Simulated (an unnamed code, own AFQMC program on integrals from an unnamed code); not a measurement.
# ScCl₂ (quartet): AFQMC on the coupled-cluster ladder as a fragment species, def2-TZVP

Aim: compute ScCl₂ (quartet) with auxiliary-field quantum Monte Carlo on the same integrals as coupled cluster, and set the energies side by side.

The runs use the unnamed code, Gaussian basis, and an in-house AFQMC program on its integrals; all values are calculated; def2-TZVP, frozen cores.

The runs, in order: CCSD(T) on UHF; PBE (unrestricted); CCSD(T) on UHF; r2SCAN (unrestricted); PBE0 (unrestricted); B3LYP (unrestricted); B2PLYP (unrestricted); Phaseless AFQMC, CISD trial on UHF.

1 further run of the same task is left out (it didn't finish). Runs told in other sessions of the task aren't counted.

## (1) The geometry

The geometry is a PBE0/def2-SVP stationary point (not a proven minimum).

3 atoms, charge 0, spin multiplicity 4.

Atoms are counted from 1 here; the program's logs count them from 0.

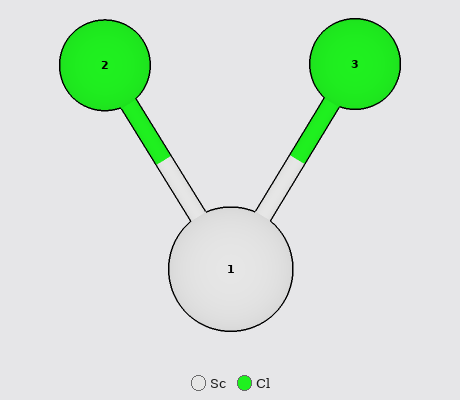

The geometry (scandium white, chlorine green); atoms are numbered from 1 in the order of the file.

As a file:

```xyz
3
Cl2Sc
Sc   -0.19092    0.16039   -0.05071
Cl    1.56476   -1.57195    0.49017
Cl   -0.78504   -2.25524   -0.48546
```

## (2) CCSD(T) on UHF

Contents of in.yaml:

```yaml
crystal:
  periodic: [false, false, false]
  atoms:
    - {symbol: Sc, position_ang: [-0.190918, 0.160387, -0.050710]}
    - {symbol: Cl, position_ang: [1.564759, -1.571946, 0.490171]}
    - {symbol: Cl, position_ang: [-0.785041, -2.255241, -0.485462]}
basis:
  gaussian: {orbitals: def2-TZVP}
magnetization: {spin_polarized: true, initial_magnetization: 3}
correlation: {method: ccsd_t, electrons: outside_noble_gas, hamiltonian_folder: ham}
```

Command:

```sh
> dft run in.yaml --threads 1 --pin off --events-out ev --progress --plain --max-ram 15360MiB --backend cuda --devices 0, --max-vram 18GiB
```

Log, cut to the lines that bear on the results:

```text
Functional definition: HF
  name "HF"
  cite "Fock, Z. Phys. 61, 126 (1930) doi:10.1007/BF01340294"
  parent pbe
[...]
856 factors; integrals over basis functions are off by at most 1.1e-3 eV
[...]
mean field -45682.94144479 eV, -1678.8171330863 hartree, gradient 3.0e-6 eV, S^2 3.775152; 36 other end points of the search recorded, 0 dependent functions left out
determinant -45682.94144479 eV, -1678.8171330863 hartree, with singles and doubles -45694.62139648 eV, -1679.2463633939 hartree
determinant -45682.94042237 eV, -1678.8170955129 hartree, with singles and doubles -45694.62479884 eV, -1679.2464884282 hartree
determinant -45682.86928631 eV, -1678.8144813111 hartree, with singles and doubles -45694.58548874 eV, -1679.2450438087 hartree
determinant -45682.76959962 eV, -1678.8108178928 hartree, with singles and doubles -45694.49937397 eV, -1679.2418791492 hartree
determinant -45682.37187244 eV, -1678.7962016884 hartree, with singles and doubles -45694.11015478 eV, -1679.2275756080 hartree
determinant -45681.35533108 eV, -1678.7588444825 hartree, with singles and doubles -45693.20687403 eV, -1679.1943806527 hartree
determinant -45681.30186487 eV, -1678.7568796354 hartree, with singles and doubles -45693.19202930 eV, -1679.1938351188 hartree
determinant -45681.29846443 eV, -1678.7567546717 hartree, with singles and doubles -45693.16047805 eV, -1679.1926756316 hartree
[...]
determinant -45680.25850273 eV, -1678.7185367840 hartree, with singles and doubles -45692.36823906 eV, -1679.1635613858 hartree
determinant -45680.22333931 eV, -1678.7172445522 hartree, with singles and doubles -45692.19079866 eV, -1679.1570405714 hartree
determinant -45679.94908987 eV, -1678.7071660713 hartree, with singles and doubles -45691.93735689 eV, -1679.1477267583 hartree
determinant -45679.85068628 eV, -1678.7035498061 hartree, with singles and doubles -45691.90083039 eV, -1679.1463844340 hartree
determinant -45682.94144479 eV, -1678.8171330863 hartree, with singles and doubles -45694.60453545 eV, -1679.2457437624 hartree
determinant -45682.94042237 eV, -1678.8170955129 hartree, with singles and doubles -45694.60836735 eV, -1679.2458845821 hartree
determinant -45682.86928631 eV, -1678.8144813111 hartree, with singles and doubles -45694.56710406 eV, -1679.2443681843 hartree
determinant -45682.76959962 eV, -1678.8108178928 hartree, with singles and doubles -45694.48089264 eV, -1679.2411999729 hartree
determinant -45682.37187244 eV, -1678.7962016884 hartree, with singles and doubles -45694.09550402 eV, -1679.2270372024 hartree
19 core orbitals not correlated: weight in the atoms' cores, before any rotation towards them, 0.997 or more for the frozen orbitals, at most 0.002 for the correlated occupied ones
reference -45682.94042237 eV, -1678.8170955129 hartree; 10, 7 occupied and 90, 93 virtual orbitals, 856 factors
second order -10.62508203 eV of doubles, -0.00000000 eV of singles
cycle   1  -11.66794595 eV  change   -9.7e-7 eV  update   3.9e-6
perturbative correction -0.51918772 eV, -0.0190797969 hartree
Total energy: -45695.12755605 eV, -1679.2649644148 hartree
```

Run time: 18 s. Hardware: 1 × NVIDIA H100 80GB HBM3 with 1 thread of AMD EPYC 7R13 (Zen 3), shared host; peak host memory 3.1 GiB.

From the report: ⟨S²⟩ of the determinant 3.775 (pure quartet: 3.75); correlation -12.1871 eV; T1 0.019; largest double amplitude 0.04.

This run also writes the integrals to the folder ham.

## (3) PBE (unrestricted)

Changes to in.yaml since step 2:

```diff
@@ -9,2 +9,3 @@
 magnetization: {spin_polarized: true, initial_magnetization: 3}
-correlation: {method: ccsd_t, electrons: outside_noble_gas, hamiltonian_folder: ham}
+hamiltonian: {xc: {name: PBE}}
+output: {orbitals: {seedname: orbitals}}
```

Command:

```sh
> dft run in.yaml --threads 1 --pin off --events-out ev --progress --plain --max-ram 5120MiB --backend cpu
```

Log, cut to the lines that bear on the results:

```text
Functional definition: PBE
  name "PBE"
  cite "Perdew, Burke & Ernzerhof, Phys. Rev. Lett. 77, 3865 (1996) doi:10.1103/PhysRevLett.77.3865"
  parent pbe
[...]
960 factors; their error is unknown
[...]
mean field -45729.18055102 eV, -1680.5163888981 hartree, gradient 9.3e-6 eV, S^2 3.752534; 6 other end points of the search recorded, 0 dependent functions left out
reference -45729.18060227 eV, -1680.5163907817 hartree; 29, 26 occupied and 90, 93 virtual orbitals, 960 factors
Total energy: -45729.18060227 eV, -1680.5163907817 hartree
```

Run time: 43 s. Hardware: 1 thread of AMD EPYC 7R13 (Zen 3), shared host; peak memory 3.1 GiB.

From the report: ⟨S²⟩ of the determinant 3.753 (pure quartet: 3.75).

## (4) CCSD(T) on UHF

Changes to in.yaml since step 3:

```diff
@@ -7,5 +7,4 @@
 basis:
-  gaussian: {orbitals: def2-TZVP}
+  gaussian: {orbitals: def2-TZVPP}
 magnetization: {spin_polarized: true, initial_magnetization: 3}
-hamiltonian: {xc: {name: PBE}}
-output: {orbitals: {seedname: orbitals}}
+correlation: {method: ccsd_t, electrons: outside_noble_gas}
```

Command:

```sh
> dft run in.yaml --threads 1 --pin off --events-out ev --progress --plain --max-ram 15360MiB --backend cuda --devices 0, --max-vram 18GiB
```

Log, cut to the lines that bear on the results:

```text
Functional definition: HF
  name "HF"
  cite "Fock, Z. Phys. 61, 126 (1930) doi:10.1007/BF01340294"
  parent pbe
[...]
931 factors; integrals over basis functions are off by at most 9.0e-4 eV
[...]
mean field -45683.06190570 eV, -1678.8215599431 hartree, gradient 3.1e-6 eV, S^2 3.775783; 32 other end points of the search recorded, 0 dependent functions left out
determinant -45683.06190570 eV, -1678.8215599431 hartree, with singles and doubles -45694.96420748 eV, -1679.2589614657 hartree
determinant -45683.05501490 eV, -1678.8213067109 hartree, with singles and doubles -45694.96170616 eV, -1679.2588695441 hartree
determinant -45682.98245077 eV, -1678.8186400283 hartree, with singles and doubles -45694.92807844 eV, -1679.2576337481 hartree
determinant -45682.87697870 eV, -1678.8147640009 hartree, with singles and doubles -45694.83984665 eV, -1679.2543912895 hartree
[...]
determinant -45683.05501490 eV, -1678.8213067109 hartree, with singles and doubles -45694.95094717 eV, -1679.2584741582 hartree
determinant -45682.98245077 eV, -1678.8186400283 hartree, with singles and doubles -45694.91316739 eV, -1679.2570857771 hartree
determinant -45682.87697870 eV, -1678.8147640009 hartree, with singles and doubles -45694.82528304 eV, -1679.2538560866 hartree
determinant -45682.47880103 eV, -1678.8001312415 hartree, with singles and doubles -45694.43941682 eV, -1679.2396757648 hartree
19 core orbitals not correlated: weight in the atoms' cores, before any rotation towards them, 0.997 or more for the frozen orbitals, at most 0.002 for the correlated occupied ones
reference -45683.06190570 eV, -1678.8215599431 hartree; 10, 7 occupied and 119, 122 virtual orbitals, 931 factors
second order -10.88015099 eV of doubles, -0.00000000 eV of singles
cycle   1  -11.89004813 eV  change   -3.8e-7 eV  update   5.7e-6
perturbative correction -0.54265363 eV, -0.0199421530 hartree
Total energy: -45695.49460746 eV, -1679.2784533054 hartree
```

Wall time 28 s (1 × NVIDIA H100 80GB HBM3 with 1 thread of AMD EPYC 7R13 (Zen 3), shared host); peak host memory 3.1 GiB.

From the report: ⟨S²⟩ of the determinant 3.776 (pure quartet: 3.75); correlation -12.4327 eV; T1 0.021; largest double amplitude 0.04.

## (5) r2SCAN (unrestricted)

Changes to in.yaml since step 4:

```diff
@@ -7,4 +7,4 @@
 basis:
-  gaussian: {orbitals: def2-TZVPP}
+  gaussian: {orbitals: def2-TZVP}
 magnetization: {spin_polarized: true, initial_magnetization: 3}
-correlation: {method: ccsd_t, electrons: outside_noble_gas}
+hamiltonian: {xc: {name: r2SCAN}}
```

Command:

```sh
> dft run in.yaml --threads 1 --pin off --events-out ev --progress --plain --max-ram 5120MiB --backend cpu
```

Log, cut to the lines that bear on the results:

```text
Functional definition: r2SCAN
  name "r2SCAN"
  cite "Furness, Kaplan, Ning, Perdew & Sun, J. Phys. Chem. Lett. 11, 8208 (2020) doi:10.1021/acs.jpclett.0c02405"
  cite "Furness, Kaplan, Ning, Perdew & Sun, J. Phys. Chem. Lett. 11, 9248 (2020) doi:10.1021/acs.jpclett.0c03077"
  parent r2scan
[...]
960 factors; their error is unknown
[...]
mean field -45742.94187299 eV, -1681.0221081529 hartree, gradient 8.3e-6 eV, S^2 3.755696; 12 other end points of the search recorded, 0 dependent functions left out
reference -45742.94189880 eV, -1681.0221091013 hartree; 29, 26 occupied and 90, 93 virtual orbitals, 960 factors
Total energy: -45742.94189880 eV, -1681.0221091013 hartree
```

Run time: 2.4 min. Hardware: 1 thread of AMD EPYC 7R13 (Zen 3), shared host; peak memory 3.1 GiB.

From the report: ⟨S²⟩ of the determinant 3.756 (pure quartet: 3.75).

## (6) PBE0 (unrestricted)

Changes to in.yaml since step 5:

```diff
@@ -9,2 +9,3 @@
 magnetization: {spin_polarized: true, initial_magnetization: 3}
-hamiltonian: {xc: {name: r2SCAN}}
+hamiltonian: {xc: {name: PBE0}}
+output: {orbitals: {seedname: orbitals}}
```

The command is unchanged.

Log, cut to the lines that bear on the results:

```text
Functional definition: PBE0
  name "PBE0"
  cite "Adamo & Barone, J. Chem. Phys. 110, 6158 (1999) doi:10.1063/1.478522"
  cite "Perdew, Burke & Ernzerhof, Phys. Rev. Lett. 77, 3865 (1996) doi:10.1103/PhysRevLett.77.3865"
  parent pbe
[...]
856 factors; integrals over basis functions are off by at most 1.1e-3 eV
[...]
mean field -45732.03423502 eV, -1680.6212598509 hartree, gradient 7.0e-6 eV, S^2 3.755544; 5 other end points of the search recorded, 0 dependent functions left out
reference -45732.03427431 eV, -1680.6212612949 hartree; 29, 26 occupied and 90, 93 virtual orbitals, 856 factors
Total energy: -45732.03427431 eV, -1680.6212612949 hartree
```

It took 54 s on 1 thread of AMD EPYC 7R13 (Zen 3), shared host; peak memory 3.1 GiB.

From the report: ⟨S²⟩ of the determinant 3.756 (pure quartet: 3.75).

## (7) B3LYP (unrestricted)

Changes to in.yaml since step 6:

```diff
@@ -9,3 +9,2 @@
 magnetization: {spin_polarized: true, initial_magnetization: 3}
-hamiltonian: {xc: {name: PBE0}}
-output: {orbitals: {seedname: orbitals}}
+hamiltonian: {xc: {name: B3LYP}}
```

The command is unchanged.

Log, cut to the lines that bear on the results:

```text
Functional definition: B3LYP
  name "B3LYP"
  cite "Stephens, Devlin, Chabalowski & Frisch, J. Phys. Chem. 98, 11623 (1994) doi:10.1021/j100096a001"
  cite "Becke, Phys. Rev. A 38, 3098 (1988) doi:10.1103/PhysRevA.38.3098"
  cite "Lee, Yang & Parr, Phys. Rev. B 37, 785 (1988) doi:10.1103/PhysRevB.37.785"
  cite "Vosko, Wilk & Nusair, Can. J. Phys. 58, 1200 (1980) doi:10.1139/p80-159"
[...]
1079 factors; their error is unknown
[...]
mean field -45746.73529317 eV, -1681.1615137730 hartree, gradient 7.7e-6 eV, S^2 3.754500; 5 other end points of the search recorded, 0 dependent functions left out
reference -45746.73551589 eV, -1681.1615219579 hartree; 29, 26 occupied and 90, 93 virtual orbitals, 1079 factors
Total energy: -45746.73551589 eV, -1681.1615219579 hartree
```

Run time: 55 s. Hardware: 1 thread of AMD EPYC 7R13 (Zen 3), shared host; peak memory 3.1 GiB.

From the report: ⟨S²⟩ of the determinant 3.754 (pure quartet: 3.75).

## (8) B2PLYP (unrestricted)

Changes to in.yaml since step 7:

```diff
@@ -9,2 +9,3 @@
 magnetization: {spin_polarized: true, initial_magnetization: 3}
-hamiltonian: {xc: {name: B3LYP}}
+hamiltonian: {xc: {name: B2PLYP}}
+correlation: {electrons: outside_noble_gas}
```

Same command.

Log, cut to the lines that bear on the results:

```text
Functional definition: B2PLYP
  name "B2PLYP"
  cite "Grimme, J. Chem. Phys. 124, 034108 (2006) doi:10.1063/1.2148954"
  cite "Becke, Phys. Rev. A 38, 3098 (1988) doi:10.1103/PhysRevA.38.3098"
  cite "Lee, Yang & Parr, Phys. Rev. B 37, 785 (1988) doi:10.1103/PhysRevB.37.785"
[...]
856 factors; integrals over basis functions are off by at most 1.1e-3 eV
[...]
mean field -45728.36811355 eV, -1680.4865323717 hartree, gradient 1.3e-6 eV, S^2 3.761111; 7 other end points of the search recorded, 0 dependent functions left out
19 core orbitals not correlated: weight in the atoms' cores, before any rotation towards them, 0.998 or more for the frozen orbitals, at most 0.001 for the correlated occupied ones
reference -45728.36825354 eV, -1680.4865375165 hartree; 10, 7 occupied and 90, 93 virtual orbitals, 856 factors
second order -13.21496861 eV of doubles, -0.00000000 eV of singles
Total energy: -45731.93629507 eV, -1680.6176606240 hartree
```

It took 81 s on 1 thread of AMD EPYC 7R13 (Zen 3), shared host; peak memory 3.1 GiB.

From the report: ⟨S²⟩ of the determinant 3.761 (pure quartet: 3.75).

## (9) Phaseless AFQMC, CISD trial on UHF

It reads the integrals that the CCSD(T) run on this determinant wrote.

Command:

```sh
> afqmc ham --method phaseless --trial cisd --walkers 1500 --populations 20 --least-time 60 --time-step 0.005 --steps-per-block 50 --equilibration-blocks 40 --max-blocks 4000 --target-error 0.00024 --factor-cut 1e-05 --start spin_pure --seed 1163 --release-times 0.24,0.6,1.2,1.8,2.6 --release-step 0.04 --release-every 4 --taylor-order 6
```

Log:

```text
orbitals 100  electrons 10 7  factors 742 of 856
reference energy -1678.81709551 Eh
CCSD correlation -0.42878917 Eh in 18 cycles, weight of the determinant in the CISD state 0.8311
energy of the start -1679.244180 Eh
 block  time / (1/Eh)  mean weight  energy / Eh
     1     0.250  0.9998  -1679.236027
     2     0.500  1.0003  -1679.243469
     3     0.750  0.9995  -1679.250054
     4     1.000  1.0004  -1679.256176
     5     1.250  0.9992  -1679.259653
     6     1.500  0.9995  -1679.262847
     7     1.750  1.0005  -1679.262430
     8     2.000  0.9998  -1679.263792
     9     2.250  0.9993  -1679.264382
    10     2.500  1.0008  -1679.263681
    13     3.250  1.0001  -1679.265040
    17     4.250  0.9995  -1679.265226
    21     5.250  1.0005  -1679.267356
    25     6.250  0.9996  -1679.266326
    29     7.250  0.9997  -1679.265326
    33     8.250  0.9999  -1679.264781
    37     9.250  1.0001  -1679.266762
    41    10.250  1.0002  -1679.265316
    45    11.250  0.9992  -1679.263816
    49    12.250  1.0008  -1679.263828
    53    13.250  0.9998  -1679.263770
    57    14.250  1.0005  -1679.265449
    61    15.250  0.9998  -1679.267223
    65    16.250  1.0009  -1679.267046
    69    17.250  1.0004  -1679.265683
    73    18.250  0.9989  -1679.265343
    77    19.250  0.9996  -1679.266055
    81    20.250  1.0002  -1679.265135
    85    21.250  1.0000  -1679.265332
    89    22.250  1.0001  -1679.268212
    93    23.250  0.9995  -1679.263908
    97    24.250  1.0003  -1679.264600
   101    25.250  0.9998  -1679.266474
   105    26.250  1.0006  -1679.264582
   109    27.250  0.9999  -1679.266417
   113    28.250  0.9996  -1679.263928
   117    29.250  1.0000  -1679.266993
   121    30.250  0.9996  -1679.264786
   125    31.250  0.9993  -1679.267306
   129    32.250  1.0008  -1679.264121
   133    33.250  1.0001  -1679.266265
   137    34.250  1.0003  -1679.266226
   141    35.250  0.9995  -1679.264959
   145    36.250  0.9996  -1679.265585
   149    37.250  0.9987  -1679.265150
   153    38.250  1.0001  -1679.263727
   157    39.250  1.0008  -1679.263064
   161    40.250  1.0005  -1679.263084
   165    41.250  0.9989  -1679.266767
   169    42.250  0.9996  -1679.265357
   173    43.250  1.0004  -1679.266167
   177    44.250  1.0000  -1679.265935
   181    45.250  1.0001  -1679.263907
error from the spread of 20 populations
released: time / (1/Eh)  energy / Eh  error  mean overlap
  0.24  -1679.266091  0.000270  0.9960
  0.60  -1679.266881  0.000251  0.9843
  1.20  -1679.267370  0.000312  0.9717
  1.80  -1679.267696  0.000399  0.9648
  2.60  -1679.267870  0.000681  0.9437
energy -1679.265566 +/- 0.000242 Eh
```

Energy -45695.1439 ± 0.0066 eV. Caveats: constraint bias not in the error.

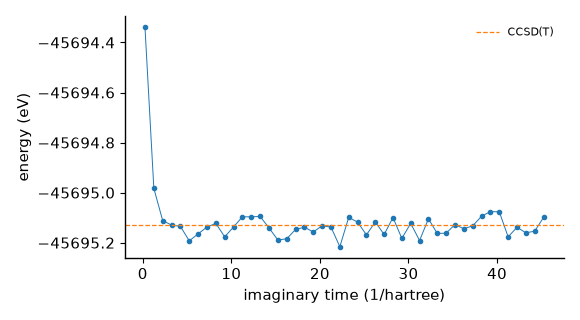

Block energies along the walk.

## (10) AFQMC on the ladder

On the UHF determinant, counted from CCSD(T) (a yardstick, not exact):

```tsv
level	energy (eV)	from CCSD(T) (kJ/mol)	statistical error (kJ/mol)
HF	-45682.9404	+1175.9	
MP2	-45693.5655	+150.7	
CCSD	-45694.6084	+50.1	
CCSD(T)	-45695.1276	0.0	
Phaseless AFQMC, CISD trial, step 0.005, 1500 walkers	-45695.1439	-1.6	0.6
```

The functionals' totals stand on their own zeros and serve differences with other points: PBE -45729.181 eV; r2SCAN -45742.942 eV; PBE0 -45732.034 eV; B3LYP -45746.736 eV; B2PLYP -45731.936 eV.

## (11) Results

```
                                       quantity              value
Phaseless AFQMC, CISD trial on UHF from CCSD(T)  -1.6 ± 0.6 kJ/mol
```

In words: On UHF the phaseless walk with the CISD trial lies -1.6 kJ/mol from CCSD(T), within three error bars. Error bars are statistical and leave out the constraint, the time step and what remains of the start.
